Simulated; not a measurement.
## Run report: Zr₉SeS₁₇ (charge −1), geometry relaxation (part 1 of 4)

Zr₉SeS₁₇ (defect cell, 27 atoms in the cell, total charge −1), computed with DFT PBE, scalar-relativistic, plane waves, PAW, spin-polarised.

The structure derives from a Materials Project entry. It belongs to a series of runs on one base structure; here: Se on a S site (d), charge -1, atoms relaxed at the host's cell.

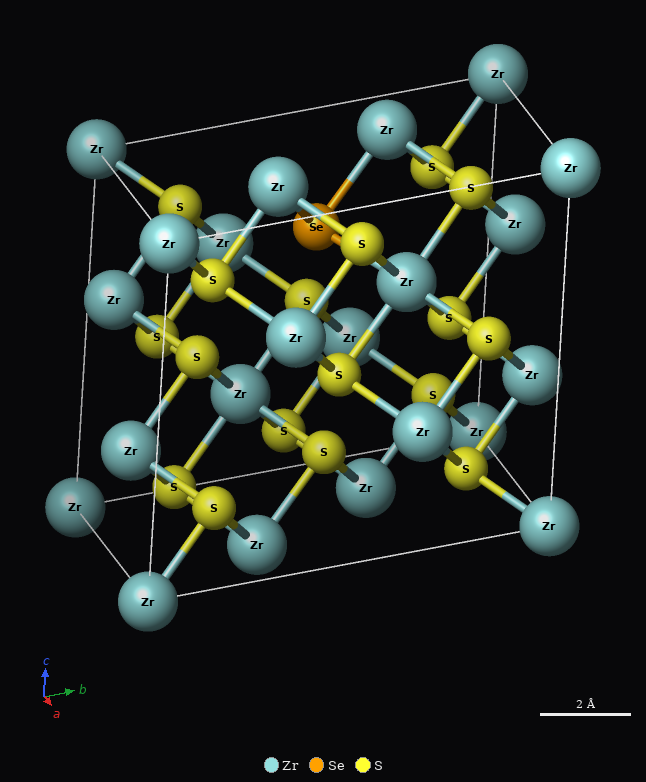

Figure 1. The input geometry (ball-and-stick view of the cell of the calculation, seen slightly off an axis). An atom can appear more than once, as a periodic image.

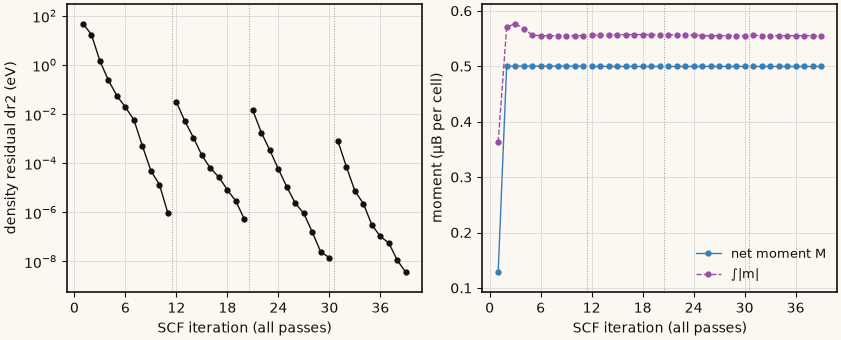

Figure 2. Convergence of the self-consistent field: density residual dr2 and magnetic moment against the SCF iteration. The dotted lines part the SCF passes of the relaxation: geometry steps, rejected trials and re-solves on a re-selected basis. The passes take 11, 9, 10 and 9 iterations. The net moment goes from 0.1 to 0.5 μB per cell.

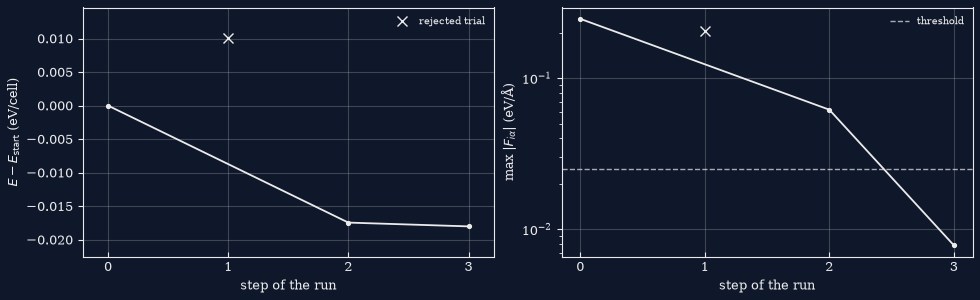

Figure 3. Progress of the relaxation, step by step (the first geometry is step 0 here and step 1 in the log).

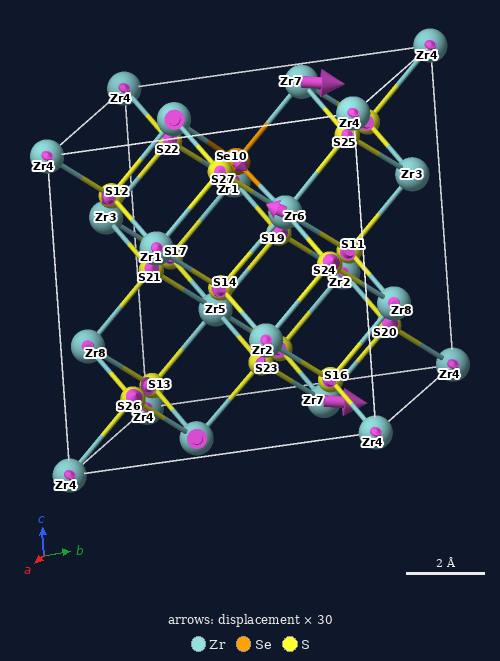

Figure 4. The starting structure with the displacements as pink arrows, magnified 30 times (ball-and-stick view of the cell of the calculation, seen slightly off an axis). The largest move is that of Zr7, 0.038 Å. By element the largest moves are Zr 0.038 Å, S 0.015 Å, Se 0.012 Å. The lattice vectors keep their values. Among the contacts that change: Zr7–S23 2.543 → 2.575 Å, Zr7–S18 2.554 → 2.579 Å, Zr7–S15 2.600 → 2.579 Å, Zr7–Se10 2.692 → 2.713 Å. The energy falls by 18.0 meV per cell of the calculation in 3 geometry steps. The largest force component goes from 0.25 to 0.0078 eV/Å. The line search rejected the trial step at point 1 (counted from 0) and went back. (Atoms are counted from 1 in the order of the input.)

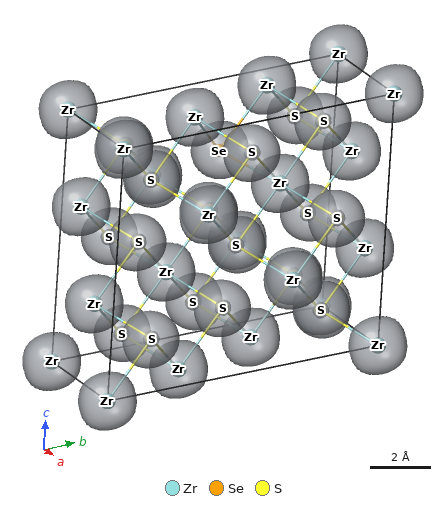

Figure 5. Isosurface of the valence electron density at 0.6 e/Å³ (grey), seen slightly off an axis. Sticks mark near contacts. The outline is the calculation cell. At this value the density breaks into separate islands; it holds about 60 % of the electrons treated as valence (semicore included). It is pinched off along the Zr–S (2.57 Å) and Zr–Se (2.71 Å) contacts. On the grid the lowest density along these lines, outside the cores, is 0.43 e/Å³ (Zr–S, 2.57 Å) and 0.37 e/Å³ (Zr–Se, 2.71 Å). In a PAW calculation such maps are meaningful between the atoms, not at the nuclei.

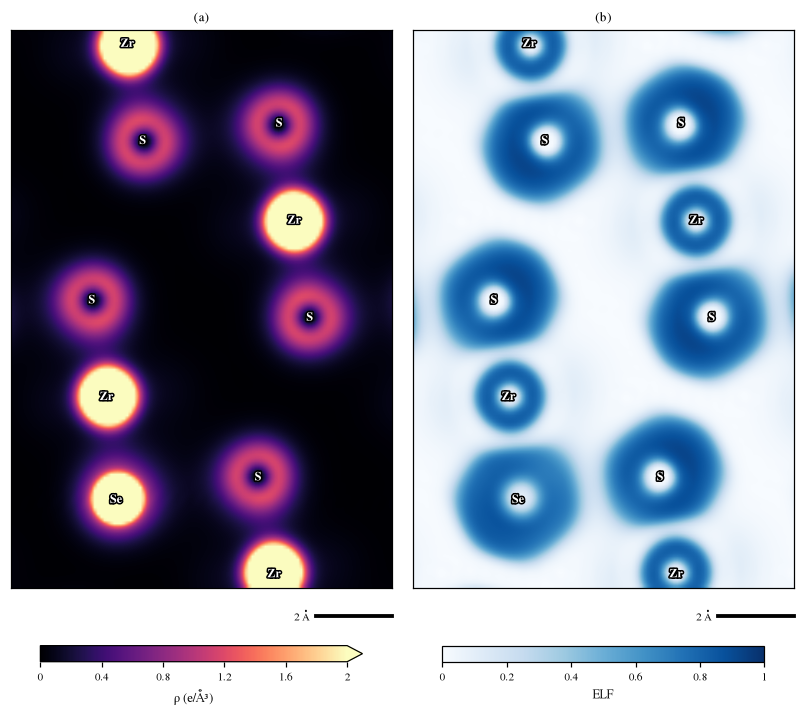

Figure 6. (a) valence charge density (pseudo); (b) electron localisation function on the (011̄) plane of the calculation cell. Atoms in the plane: Zr, Se and S. Zr–S (2.58 Å): ρ at the midpoint is about 0.43 e/Å³; the ELF is about 0.40 at the midpoint (no shared pair; the contact is polar). Zr–Se (2.71 Å): the density is about 0.38 e/Å³ at the midpoint; the ELF is about 0.45 at the midpoint; a polar contact without a shared pair, in a metal. The density dies away to nearly zero in the voids. The strong features right at Zr lie inside the PAW spheres (semicore, d or f shells) and say nothing about bonding.

These pictures come from the run below.

Input file
```yaml
crystal:
  lattice:
    - [5.5278124674, 3.1914840161, 6.7579086874]
    - [-5.5278124674, 3.1914840161, 6.7579086874]
    - [0.0, -6.3829680322, 6.7579086874]
  atoms:
    - { symbol: Zr, position: [1.0005514967, 0.3326001618, 0.6668905467] }
    - { symbol: Zr, position: [1.000594214, 0.6659049312, 0.3337333194] }
    - { symbol: Zr, position: [0.3338430362, -0.0001144563, 0.6672200675] }
    - { symbol: Zr, position: [0.0006660606, -0.0005482724, 3.56112e-05] }
    - { symbol: Zr, position: [0.3337623418, 0.3329239284, 0.3340908294] }
    - { symbol: Zr, position: [0.6676470465, 0.6688994012, 0.6636780223], spin: 0.25 }
    - { symbol: Zr, position: [0.3337308909, 0.6628247941, 0.0025519486], spin: 0.25 }
    - { symbol: Zr, position: [0.6666991402, -0.0003406263, 0.3336370661] }
    - { symbol: Zr, position: [0.6697351876, 0.3309071306, 0.0017787642], spin: 0.25 }
    - { symbol: Se, position: [0.4740192819, 0.4718854908, 0.8085145871], spin: 0.25 }
    - { symbol: S, position: [0.4841544969, 0.818195466, 0.4840048859] }
    - { symbol: S, position: [0.8186865509, 0.1499542206, 0.8176023637] }
    - { symbol: S, position: [0.4842478267, 0.1503173814, 0.1520561234] }
    - { symbol: S, position: [0.8188829753, 0.4832853857, 0.4840469433] }
    - { symbol: S, position: [0.1509335638, 0.8181536501, 0.8172768809] }
    - { symbol: S, position: [0.8181012116, 0.8171937919, 0.1513662102] }
    - { symbol: S, position: [0.1513538981, 0.1503146159, 0.4846343948] }
    - { symbol: S, position: [0.1510613774, 0.4832576461, 0.1522517392] }
    - { symbol: S, position: [0.1831911805, 0.5153462262, 0.5167154213] }
    - { symbol: S, position: [0.1827249333, 0.8488732755, 0.1829685159] }
    - { symbol: S, position: [0.5163714881, 0.1825193894, 0.5165694648] }
    - { symbol: S, position: [0.1832021412, 0.1825089664, 0.8496427817] }
    - { symbol: S, position: [0.5164800252, 0.5159866414, 0.1809331299] }
    - { symbol: S, position: [0.8497087867, 0.8487710907, 0.5159465993] }
    - { symbol: S, position: [0.5165812684, 0.8468915118, 0.8496934338] }
    - { symbol: S, position: [0.849792848, 0.1817204195, 0.1830931717] }
    - { symbol: S, position: [0.8477368415, 0.515700613, 0.8496676914] }
  host:
    lattice:
      - [3.6852083116, 0.0, 0.0]
      - [-1.8426041558, 3.1914840161, 0.0]
      - [0.0, 0.0, 6.7579086874]
    atoms:
      - { symbol: Zr, position: [0.0, 0.0, 0.0] }
      - { symbol: S, position: [0.6666666667, 0.3333333333, 0.7856836291] }
      - { symbol: S, position: [0.3333333333, 0.6666666667, 0.2143163709] }
total_charge: -1
basis:
  ecutwfc: 420
  xc_grid: 2
kpoints:
  mp_grid: { grid: [2, 2, 2], shift: [0.5, 0.5, 0.5] }
hamiltonian:
  xc: pbe
scf:
  occupations: { method: gaussian, width: 0.01 }
output:
  forces: true
  stress: false
  eigenvalues: true
  populations: true
  charged_corrections:
    defect_position: [0.48411677, 0.48411677, 0.8174501]
    epsilon: [[53.0185, 0.0, 0.0], [0.0, 53.0185, 0.0], [0.0, 0.0, 3.7275]]
  write_density: true
  write_potential: true
  elf: true
  volumetric_format: npy
magnetization:
  spin_polarized: true
relax:
  adjacent_minimum: "off"
  f_tol: 0.025
  max_steps: 45
```

Command:
```bash
dft run input.yaml --threads 4 --pin off --max-ram 10240MiB --backend cpu --events-out ev --progress --plain --runs-dir out
```

The program's output
```
Engine: dft, x86_64-unknown-linux-gnu
Pseudopotentials: kind: paw
Pseudopotential: Zr, paw, valence charge 12, recommended cutoff 420 eV (normal), Zr.paw
Pseudopotential: Se, paw, valence charge 16, recommended cutoff 420 eV (normal), Se.paw
Pseudopotential: S, paw, valence charge 6, recommended cutoff 420 eV (normal), S.paw
Functional definition: PBE
  parameter kappa = 0.804
  parameter beta = 0.06672455060314922
  exchange = pbe_x(kappa = kappa, mu = beta*pi^2/3)
  correlation = pbe_c(beta = beta)
Crystal: 27 atoms, lattice volume = 715.335 Å³
Basis set: ecut = 420 eV, 14027 PW (Γ), exchange–correlation on 128×128×128 points (8 copies of the dense FFT grid, shifted against one another)
Bands: 141, of which v1, the nominal top of the filled ones, is band 114 counted from 1 (113 counted from 0)
Symmetry: 1 space group operations
Space group: P1 (ITA 1), of the structure as read, at distance tolerance 8.9e-5 Å
Magnetic group: BNS 1.1 (UNI 1), of the structure as read, at distance tolerance 8.9e-5 Å
k-points: 4 of 8 (time reversal used)
Non-local potential: Zr, projectors of the file, l = 0: 3, l = 1: 2, l = 2: 2, l = 3: 2
Non-local potential: Se, projectors of the file, l = 0: 2, l = 1: 2, l = 2: 3, l = 3: 1
Non-local potential: S, projectors of the file, l = 0: 2, l = 1: 2, l = 2: 2
PAW form: soft (Blöchl's): semilocal exchange-correlation on the pseudo side does not see the compensation charge
PAW one-centre angular grid: Zr, 590 points (default); XC on 64 Gauss nodes
PAW one-centre angular grid: Se, 590 points (default); XC on 64 Gauss nodes
PAW one-centre angular grid: S, 110 points (default); XC on 64 Gauss nodes
Initial density: superposition of atomic densities (chi_scale 0.1, normalization cell, long waves kept (reshape's long-wave potential 0.12 eV rms))
Starting moments: Σ|m| = 1 μB on 4 of 27 sites
Initial wavefunctions: pseudopotential atomic-orbital guess
Functional: x = pbe(κ = 0.804, μ = 0.2195149727645171), c = pbe(β = 0.06672455060314922)
SCF iter   1: F=—  HF=-58503.825585 eV  |F-HF|=—  |Δ(HF+E_count)|=         —  Δρ=2.18e-2 (↑2.18e-2 ↓2.18e-2)  dr2=4.88e1  dr2_m=2.39e-2  M=0.128 μB ∫|m|=0.363 μB  β_m=0.30  ethr=3.10e-3  ⟨swp⟩=6.0  Hψ=4233  notcnv=0  defer=53
Mixer restart at iter 1: flushing history
preconditioner: auto → Resta (q_TF=auto, 2.253 Å⁻¹)  ε∞=6.9  [insulator: Δε(μ)=0.014 eV  Ē_g=6.902 eV  σ=0.010 eV  W_gap=0.66  n_scr=136 (ndim 8)  ℏωp=16.7 eV  f_vac=0.101  D(μ)=35.87/eV (n_scr^D=342)  ε∞_Penn≈6.9]
spin=Collinear: Resta preconditioning applied to the charge; magnetization (m = ρ↑ − ρ↓) channel mixes plain (no charge-response kernel on spin).
SCF iter   2: F=—  HF=-58497.890446 eV  |F-HF|=—  |Δ(HF+E_count)|=    5.94e0  Δρ=1.38e-2 (↑1.36e-2 ↓1.38e-2)  dr2=1.73e1  dr2_m=1.13e-2  M=0.500 μB ∫|m|=0.570 μB  β_m=0.50  ethr=3.10e-3  ⟨swp⟩=2.0  Hψ=1814  notcnv=0  defer=154
SCF iter   3: F=—  HF=-58493.794424 eV  |F-HF|=—  |Δ(HF+E_count)|=    4.10e0  Δρ=4.67e-3 (↑4.61e-3 ↓4.67e-3)  dr2=1.45e0  dr2_m=1.74e-3  M=0.500 μB ∫|m|=0.577 μB  β_m=0.57  ethr=3.10e-3  ⟨swp⟩=2.0  Hψ=1689  notcnv=0  defer=154
SCF iter   4: F=—  HF=-58494.003099 eV  |F-HF|=—  |Δ(HF+E_count)|=   2.09e-1  Δρ=2.24e-3 (↑2.16e-3 ↓2.24e-3)  dr2=2.37e-1  dr2_m=1.71e-4  M=0.500 μB ∫|m|=0.568 μB  β_m=0.78  ethr=6.38e-4  ⟨swp⟩=2.0  Hψ=1738  notcnv=0  defer=154
SCF iter   5: F=—  HF=-58494.127505 eV  |F-HF|=—  |Δ(HF+E_count)|=         —  Δρ=7.98e-4 (↑7.98e-4 ↓7.61e-4)  dr2=5.55e-2  dr2_m=1.99e-5  M=0.500 μB ∫|m|=0.556 μB  β_m=0.78  ethr=1.04e-4  ⟨swp⟩=2.0  Hψ=1873  notcnv=0  defer=154
Mixer restart at iter 5: flushing history
SCF iter   6: F=—  HF=-58494.134232 eV  |F-HF|=—  |Δ(HF+E_count)|=   6.73e-3  Δρ=4.52e-4 (↑4.52e-4 ↓4.31e-4)  dr2=1.92e-2  dr2_m=8.26e-6  M=0.500 μB ∫|m|=0.555 μB  β_m=0.79  ethr=2.44e-5  ⟨swp⟩=2.8  Hψ=2036  notcnv=0  defer=154
SCF iter   7: F=—  HF=-58494.138898 eV  |F-HF|=—  |Δ(HF+E_count)|=   4.67e-3  Δρ=2.53e-4 (↑2.53e-4 ↓2.48e-4)  dr2=5.82e-3  dr2_m=1.12e-6  M=0.500 μB ∫|m|=0.555 μB  β_m=0.89  ethr=8.47e-6  ⟨swp⟩=2.0  Hψ=2030  notcnv=0  defer=154
SCF iter   8: F=—  HF=-58494.142942 eV  |F-HF|=—  |Δ(HF+E_count)|=   4.04e-3  Δρ=7.85e-5 (↑7.85e-5 ↓7.75e-5)  dr2=5.02e-4  dr2_m=1.54e-7  M=0.500 μB ∫|m|=0.555 μB  β_m=0.95  ethr=2.56e-6  ⟨swp⟩=2.0  Hψ=1626  notcnv=0  defer=154
SCF iter   9: F=—  HF=-58494.143499 eV  |F-HF|=—  |Δ(HF+E_count)|=   5.57e-4  Δρ=2.53e-5 (↑2.53e-5 ↓2.46e-5)  dr2=4.90e-5  dr2_m=3.80e-8  M=0.500 μB ∫|m|=0.555 μB  β_m=0.93  ethr=2.21e-7  ⟨swp⟩=2.0  Hψ=1966  notcnv=0  defer=154
SCF iter  10: F=—  HF=-58494.143536 eV  |F-HF|=—  |Δ(HF+E_count)|=   3.75e-5  Δρ=1.29e-5 (↑1.29e-5 ↓1.27e-5)  dr2=1.35e-5  dr2_m=1.74e-8  M=0.500 μB ∫|m|=0.555 μB  β_m=0.91  ethr=2.16e-8  ⟨swp⟩=2.0  Hψ=1966  notcnv=0  defer=154
SCF iter  11: F=-58494.143540 eV  HF=-58494.143539 eV  |F-HF|=4.81e-7  |Δ(HF+E_count)|=   2.58e-6  Δρ=4.44e-6 (↑4.15e-6 ↓4.44e-6)  dr2=9.17e-7  dr2_m=5.12e-9  M=0.500 μB ∫|m|=0.555 μB  ethr=5.97e-9  ⟨swp⟩=17.5  Hψ=10151  notcnv=0
SCF 1 converged in 11 iterations: F = -58494.143540 eV  dr2 = 9.17e-7
  greatest PAW one-centre occupation: 1.000 electrons in one spin orbital (limit 2), on the Se atom at site 9 (counted from 0), in its partial waves of l = 2
relax step   1: F+E_penalty+E_count = -58494.14353955 eV  Δ(F+E_penalty+E_count) = +0.000e0 eV  max|allowed force component| = 2.467e-1 eV/Å  Δτ_max = 0.0000 Å  (11 SCF iters, dr2 threshold 1.56e-5 eV, accepted)
Initial density: handed on by an earlier stage of this run
Starting moments: Σ|m| = 1 μB on 4 of 27 sites; this step starts from the density that it was given
Initial wavefunctions: those handed on with the density
iter 1 solved again at ethr=1.37e-5 eV; its pass at ethr=3.10e-3 eV (dr2=3.10e-2 eV) is discarded
```

Timing: the PBE relaxation behind this (27 atoms in its input) needed 2.4 min of wall time on 4 threads of virtual AMD Turin (Zen 5), with a peak memory of 2.4 GiB. The machine was shared, and the program was a development build.
